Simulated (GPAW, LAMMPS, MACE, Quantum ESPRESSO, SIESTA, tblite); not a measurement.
## Quantum ESPRESSO on amorphous In2O3 (100 atoms): settings compared

How far do other settings of Quantum ESPRESSO move the forces in amorphous In2O3 (100 atoms)? One run of the same program serves as the yardstick.

Program: Quantum ESPRESSO 7.5. Level of theory: the method is named at each step. Results are calculated unless marked as measured.

## Step 1: Set-up

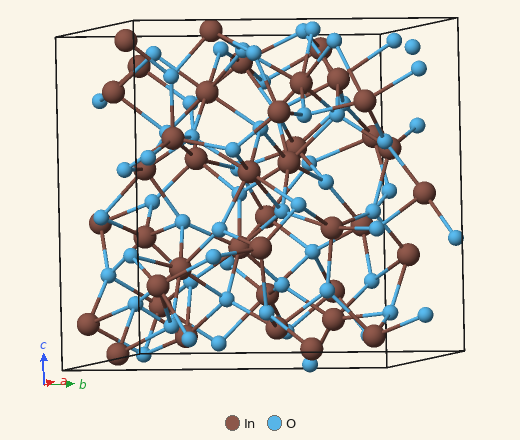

Start, viewed slightly off an axis; indium brown, oxygen blue. Bonds to atoms that aren't drawn are left out. Some periodic images of atoms are drawn too.

The cell holds 100 atoms: 40 In and 60 O. Its edges and angles: a = 11.187 Å, b = 11.187 Å, c = 11.187 Å, α = 90.0°, β = 90.0°, γ = 90.0°. 100 atoms (40 Sc, 60 O) placed at random at 3.63 g/cm³, melted at 5000 K for 10 ps at fixed volume with the Morse and Coulomb pair potential with partial charges (Pedone, Malavasi, Menziani, Cormack and Segre, J. Phys. Chem. B 110, 11780 (2006)). Quenched from 5000 K to 300 K at 20 K/ps and fixed volume, held 10 ps at zero pressure, then minimised at fixed cell. Then Sc was replaced by In and the cell scaled by 1.038 (the potential has no terms for the new elements, so the cell is a start for a DFT relaxation).

The yardstick, on the same geometry:

* method: Kohn-Sham DFT, PBE, SSSP efficiency 1.3.0 pseudopotentials, plane waves (Quantum ESPRESSO 7.5); sssp-pbe-1.3.0-efficiency, cutoffs 60/480 Ry, Γ point
* r.m.s. force component: 0.2278 eV/Å
* longest force: 0.855 eV/Å
* pressure: -1.176 GPa
* time: 6.5 min on 4 MPI ranks of Arm Neoverse V2, shared host
* CPU time: 26 min

## Step 2: PBE, gbrv-1.5, 40/200 Ry

Method: Kohn-Sham DFT, PBE, GBRV 1.5 ultrasoft pseudopotentials, plane waves.

pw.in

```
&control
  calculation = 'scf'
  pseudo_dir = './pseudo'
  outdir = './tmp'
  disk_io = 'none'
  tprnfor = .true.
  tstress = .true.
/
&system
  ibrav = 0
  nat = 100
  ntyp = 2
  ecutwfc = 40
  ecutrho = 200
  nosym = .true.
  occupations = 'smearing'
  smearing = 'fd'
  degauss = 0.003675
/
&electrons
  conv_thr = 5.0e-07
  electron_maxstep = 100
  mixing_beta = 0.4
  mixing_mode = 'plain'
  diagonalization = 'david'
/
ATOMIC_SPECIES
In 114.818 In.upf
O 15.999 O.upf
CELL_PARAMETERS angstrom
11.18690 0.00000 0.00000
0.00000 11.18690 0.00000
0.00000 0.00000 11.18690
ATOMIC_POSITIONS crystal
In 0.57638 0.03391 0.02035
In 0.20479 0.68356 0.65212
In 0.67004 0.59314 0.82357
In 0.81209 0.16053 0.65470
In 0.87002 0.09145 0.20956
In 0.24968 0.36588 0.62003
In 0.83904 0.92512 0.48251
In 0.52366 0.14077 0.57718
In 0.62408 0.22028 0.27268
In 0.07020 0.11016 0.43803
In 0.46622 0.59917 0.59565
In 0.01149 0.83774 0.23015
In 0.35929 0.08882 0.81640
In 0.18487 0.59247 0.21347
In 0.29260 0.01288 0.12409
In 0.89651 0.40312 0.31946
In 0.65820 0.50614 0.09014
In 0.98858 0.44654 0.72283
In 0.28682 0.86396 0.41464
In 0.44662 0.44706 0.34336
In 0.14056 0.27224 0.18408
In 0.60867 0.87677 0.62887
In 0.81149 0.28466 0.97655
In 0.41394 0.28482 0.07908
In 0.73149 0.78672 0.06007
In 0.09641 0.23268 0.90556
In 0.90944 0.73044 0.75704
In 0.40258 0.77194 0.84714
In 0.12732 0.78571 0.95212
In 0.33227 0.18320 0.38212
In 0.09547 0.95027 0.68932
In 0.71994 0.66728 0.38587
In 0.53082 0.33614 0.80549
In 0.01254 0.63555 0.45525
In 0.44247 0.73253 0.12527
In 0.72215 0.41477 0.55619
In 0.24751 0.51146 0.90810
In 0.96380 0.53840 0.01223
In 0.54715 0.94198 0.31197
In 0.88385 0.00408 0.94588
O 0.89362 0.32490 0.61459
O 0.86999 0.91348 0.11549
O 0.58195 0.87457 0.13706
O 0.13772 0.91234 0.09119
O 0.16662 0.37161 0.79056
O 0.95526 0.38043 0.90115
O 0.67620 0.41396 0.92368
O 0.19201 0.24173 0.49401
O 0.95300 0.04888 0.59008
O 0.10632 0.52851 0.59569
O 0.98409 0.23651 0.28987
O 0.05653 0.50214 0.31670
O 0.49944 0.18091 0.92383
O 0.70728 0.92949 0.92704
O 0.96216 0.98977 0.34122
O 0.55177 0.72997 0.73408
[... 40 atom lines left out ...]
O 0.97443 0.15893 0.04356
O 0.47783 0.99454 0.70250
O 0.43034 0.02606 0.43733
O 0.14525 0.44908 0.07011
K_POINTS gamma
```

The run is started by

```bash
$ OMP_NUM_THREADS=1 mpirun -np 4 pw.x -in pw.in > output.txt
```

What it wrote:

```text
Program PWSCF
     gamma-point specific algorithms are used
     one sub-group per band group will be used
     scalapack distributed-memory algorithm (size of sub-group:  2*  2 procs)
     Parallelization info
     sticks:   dense  smooth     PW     G-vecs:    dense   smooth      PW
     Min        1780    1425    357               112904    80809   10083
     Max        1784    1428    360               112914    80816   10086
     Sum        7129    5705   1433               451639   323245   40339
     bravais-lattice index     =            0
     lattice parameter (alat)  =      21.1402  a.u.
     unit-cell volume          =    9447.6951 (a.u.)^3
     number of atoms/cell      =          100
     number of atomic types    =            2
     number of electrons       =       880.00
     number of Kohn-Sham states=          528
     kinetic-energy cutoff     =      40.0000  Ry
     charge density cutoff     =     200.0000  Ry
     scf convergence threshold =      5.0E-07
     mixing beta               =       0.4000
     number of iterations used =            8  plain     mixing
     Exchange-correlation= SLA  PW   PBE  PBE
                           (   1   4   3   4   0   0   0)
     crystal axes: (cart. coord. in units of alat)
               a(1) = (   1.000000   0.000000   0.000000 )
               a(2) = (   0.000000   1.000000   0.000000 )
               a(3) = (   0.000000   0.000000   1.000000 )
     reciprocal axes: (cart. coord. in units 2 pi/alat)
               b(1) = (  1.000000  0.000000  0.000000 )
               b(2) = (  0.000000  1.000000  0.000000 )
               b(3) = (  0.000000  0.000000  1.000000 )
     PseudoPot. # 1 for In:
     Pseudo is Ultrasoft + core correction, Zval = 13.0
     PseudoPot. # 2 for O :
     Pseudo is Ultrasoft + core correction, Zval =  6.0
     atomic species   valence    mass     pseudopotential
     In               13.00   114.81800     In( 1.00)
     O                 6.00    15.99900     O ( 1.00)
     No symmetry found
   Cartesian axes
     number of k points=     1  Fermi-Dirac smearing, width (Ry)=  0.0037
                       cart. coord. in units 2pi/alat
        k(    1) = (   0.0000000   0.0000000   0.0000000), wk =   2.0000000
     Dense  grid:   225820 G-vectors     FFT dimensions: (  96,  96,  96)
     Smooth grid:   161623 G-vectors     FFT dimensions: (  90,  90,  90)
     Check: negative core charge=   -0.000001
     Initial potential from superposition of free atoms
     starting charge     819.9999, renormalised to     880.0000
     Starting wfcs are  600 randomized atomic wfcs
     Self-consistent Calculation
     iteration #  1     ecut=    40.00 Ry     beta= 0.40
     total energy              =   -7268.63499688 Ry
     estimated scf accuracy    <      51.28645297 Ry
     iteration #  2     ecut=    40.00 Ry     beta= 0.40
     total energy              =   -7278.36104087 Ry
     estimated scf accuracy    <       4.26650855 Ry
     iteration #  3     ecut=    40.00 Ry     beta= 0.40
     total energy              =   -7278.79523931 Ry
     estimated scf accuracy    <       0.61441370 Ry
     iteration #  4     ecut=    40.00 Ry     beta= 0.40
     total energy              =   -7278.79324717 Ry
     estimated scf accuracy    <       0.22382014 Ry
     iteration #  5     ecut=    40.00 Ry     beta= 0.40
     total energy              =   -7278.81406177 Ry
     estimated scf accuracy    <       0.09698295 Ry
     iteration #  6     ecut=    40.00 Ry     beta= 0.40
     c_bands:  1 eigenvalues not converged
     total energy              =   -7278.82285779 Ry
     estimated scf accuracy    <       0.00814119 Ry
     iteration #  7     ecut=    40.00 Ry     beta= 0.40
     total energy              =   -7278.82414315 Ry
     estimated scf accuracy    <       0.00077545 Ry
     iteration #  8     ecut=    40.00 Ry     beta= 0.40
     total energy              =   -7278.82426271 Ry
     estimated scf accuracy    <       0.00022672 Ry
     iteration #  9     ecut=    40.00 Ry     beta= 0.40
     total energy              =   -7278.82428296 Ry
     estimated scf accuracy    <       0.00006539 Ry
     iteration # 10     ecut=    40.00 Ry     beta= 0.40
     total energy              =   -7278.82429105 Ry
     estimated scf accuracy    <       0.00000681 Ry
     iteration # 11     ecut=    40.00 Ry     beta= 0.40
     total energy              =   -7278.82429268 Ry
     estimated scf accuracy    <       0.00000164 Ry
     iteration # 12     ecut=    40.00 Ry     beta= 0.40
     End of self-consistent calculation
          k = 0.0000 0.0000 0.0000 ( 20170 PWs)   bands (ev):
    -9.9681  -9.8426  -9.7485  -9.7230  -9.7010  -9.5948  -9.5285  -9.4843
    -9.4526  -9.4091  -9.3946  -9.3485  -9.3290  -9.3256  -9.2905  -9.2706
    -9.2255  -9.2227  -9.1786  -9.1218  -9.0685  -9.0500  -9.0278  -9.0178
    -9.0054  -8.9875  -8.9688  -8.9578  -8.9437  -8.9274  -8.9091  -8.8916
    -8.8653  -8.8572  -8.8347  -8.8235  -8.7906  -8.7817  -8.7656  -8.7494
    -8.7407  -8.7346  -8.7170  -8.6687  -8.6477  -8.6401  -8.6199  -8.6024
    -8.5901  -8.5739  -8.5172  -8.5150  -8.5021  -8.4936  -8.4732  -8.3919
    -8.3850  -8.3410  -8.3127  -8.2891  -5.3162  -5.2651  -5.2271  -5.1807
    -5.1705  -5.1653  -5.1432  -5.1383  -5.1158  -5.0970  -5.0903  -5.0769
    -5.0681  -5.0583  -5.0465  -5.0457  -5.0393  -5.0246  -5.0217  -5.0133
    -5.0060  -5.0007  -4.9949  -4.9827  -4.9669  -4.9627  -4.9541  -4.9472
    -4.9250  -4.9130  -4.9006  -4.8952  -4.8928  -4.8845  -4.8768  -4.8681
[...]
14.7135  14.7247  14.8653  14.9342  15.0354  15.0642  15.1580  15.1979
    15.2272  15.2756  15.3651  15.4695  15.5068  15.5551  15.6408  15.6755
    15.7105  15.7632  15.8040  15.8691  15.9059  15.9524  16.0894  16.1056
    16.2220  16.2617  16.3549  16.4453  16.4813  16.5524  16.6007  16.6273
    16.6321  16.7711  16.8312  16.8353  16.8724  16.9937  17.1208  17.1360
     the Fermi energy is     8.0915 ev
!    total energy              =   -7278.82429294 Ry
     estimated scf accuracy    <       0.00000019 Ry
     smearing contrib. (-TS)   =      -0.00148120 Ry
     internal energy E=F+TS    =   -7278.82281173 Ry
     The total energy is F=E-TS. E is the sum of the following terms:
     one-electron contribution =   -2220.73964138 Ry
     hartree contribution      =    1830.96472086 Ry
     xc contribution           =   -1954.02749753 Ry
     ewald contribution        =   -4935.02039369 Ry
     convergence has been achieved in  12 iterations
     Forces acting on atoms (cartesian axes, Ry/au):
     atom    1 type  1   force =     0.01063624    0.00018814   -0.01084231
     atom    2 type  1   force =    -0.00332247   -0.00070618    0.01139191
     atom    3 type  1   force =     0.01916474    0.00098375    0.01094905
     atom    4 type  1   force =     0.00929885    0.00347991    0.03223343
     atom    5 type  1   force =    -0.02229478    0.00758651   -0.01041909
     atom    6 type  1   force =     0.01116236   -0.00549319   -0.01527701
     atom    7 type  1   force =    -0.00858527   -0.01492360    0.00395861
     atom    8 type  1   force =    -0.00531462   -0.00279571    0.00283144
     atom    9 type  1   force =     0.01606078   -0.00350464    0.00564256
     atom   10 type  1   force =     0.01475966    0.00067023    0.00849070
     atom   11 type  1   force =    -0.00831259   -0.00179248   -0.01453141
     atom   12 type  1   force =     0.01539038   -0.01166255   -0.01620198
[...]
atom   96 type  2   force =     0.00296480    0.00266613    0.01064289
     atom   97 type  2   force =     0.00084424    0.00155113   -0.00374707
     atom   98 type  2   force =     0.00449853    0.00472891   -0.00964583
     atom   99 type  2   force =    -0.00117193   -0.01398763    0.00367423
     atom  100 type  2   force =    -0.00403441    0.00373226    0.00704313
     Total force =     0.151197     Total SCF correction =     0.001412
     Computing stress (Cartesian axis) and pressure
          total   stress  (Ry/bohr**3)                   (kbar)     P=      -28.25
  -0.00017715   0.00002284   0.00000927          -26.06        3.36        1.36
   0.00002284  -0.00013826   0.00000220            3.36      -20.34        0.32
   0.00000927   0.00000220  -0.00026076            1.36        0.32      -38.36
     Message from routine punch:
     Nothing written, as per user request (disk_io='none')
```

The job ended after 3.2 min (4 MPI ranks of Arm Neoverse V2, shared host; peak memory 2 GiB; 13 min of CPU time).

Banners, paths, timers and routine set-up lines are dropped from the logs unmarked, and long logs keep their key lines alone; longer cuts are marked.

Compared with the plane-wave run:

```
r.m.s. force component                  : 0.2244 eV/Å
r.m.s. difference of force components   : 27.74 meV/Å
longest difference of force vectors     : 96.41 meV/Å
force difference over r.m.s. force      : 12.18 %
slope of forces against the reference's : 0.9781
correlation of force components         : 0.9926
pressure                                : -2.825 GPa
pressure difference                     : -1.649 GPa
```

Length of the force difference by element (eV/Å):

```
element  atoms   mean   most
     In     40  0.044  0.074
      O     60  0.045  0.096
```

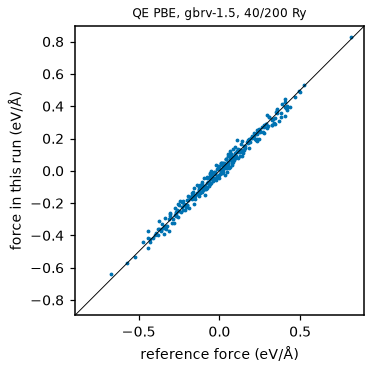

Force components against those of the reference; the line marks equality.

The surroundings of O42, picked at random, nearest first, numbered as they follow in the input and with coordinates relative to it.

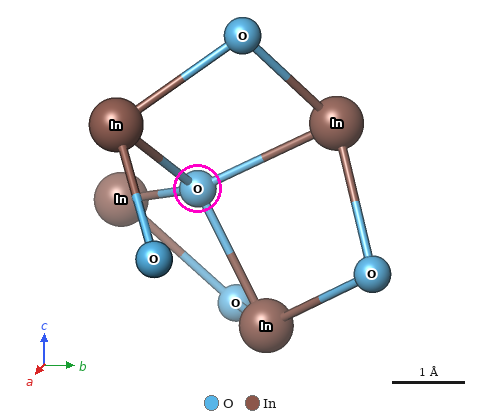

The atoms of the table, within 3.1 Å (arrows a, b, c point along x, y, z); some may hide others; the central atom is ringed.

```
atom      x      y      z  distance (Å)     Fx     Fy  Fz (eV/Å)
 O42   0.00   0.00   0.00          0.00   0.36  -0.02       0.39
In40   0.16   1.01  -1.90          2.16  -0.23   0.08      -0.39
In25  -1.55  -1.42  -0.62          2.19  -0.10  -0.19      -0.11
In12   1.58  -0.85   1.28          2.21   0.40  -0.30      -0.42
 In5   0.00   1.99   1.05          2.25  -0.57   0.20      -0.27
 O54  -1.82   0.18  -2.11          2.79  -0.09   0.02       0.19
 O55   1.03   0.85   2.53          2.86  -0.14   0.11       0.09
 O44   3.00  -0.01  -0.27          3.01  -0.19  -0.02       0.13
 O97   1.17   2.75  -0.80          3.09   0.02   0.04      -0.10
```

Forces lie 12 % from the reference's, at 0.50 times its CPU time.

## Step 3: Outcome

```
force difference from the reference : QE PBE, gbrv-1.5, 40/200 Ry, 12 %
its CPU time                        : 13 min
```

**Reading.** PBE on plane waves or a grid with other potentials, cutoffs or grids differs from the reference by 12 % (QE PBE, gbrv-1.5, 40/200 Ry) of the r.m.s. force; potentials, valence shells or grid differ, and the table alone doesn't part them. One electronic-structure run takes under half the reference's CPU time: QE PBE, gbrv-1.5, 40/200 Ry, at 12 % in 13 min against 26 min; its pressure misses by -1.6 GPa. In pressure, QE PBE, gbrv-1.5, 40/200 Ry misses by -1.6 GPa, at the same functional. The reference's pressure holds the uncorrected Pulay stress of its 60 Ry basis, so small pressure differences, and their order, may be the reference's own error. The quench rate of 20 K/ps is many orders above laboratory rates, so the cell is likely richer in defects and strain than a real sample. The network of bonds at the start is that of the classical potential that made the cell, and needn't be the one that DFT or experiment would give. The electronic-structure runs sample only Γ, in a cell whose shortest periodic width is 11 Å.

[Also dropped from logs without a mark: logging warnings of Python, and SIESTA's first energy breakdown and zero terms.]

[Logs are printed without paths, hosts, clocks, repeated set-up lines and the standing remarks that a program may print on its own settings, such as how far it seeks lower states.]

[Hosts, paths, dates, database ids (printed as entryN), source tags and the programs' standing remarks are cut or masked in the printed files.]
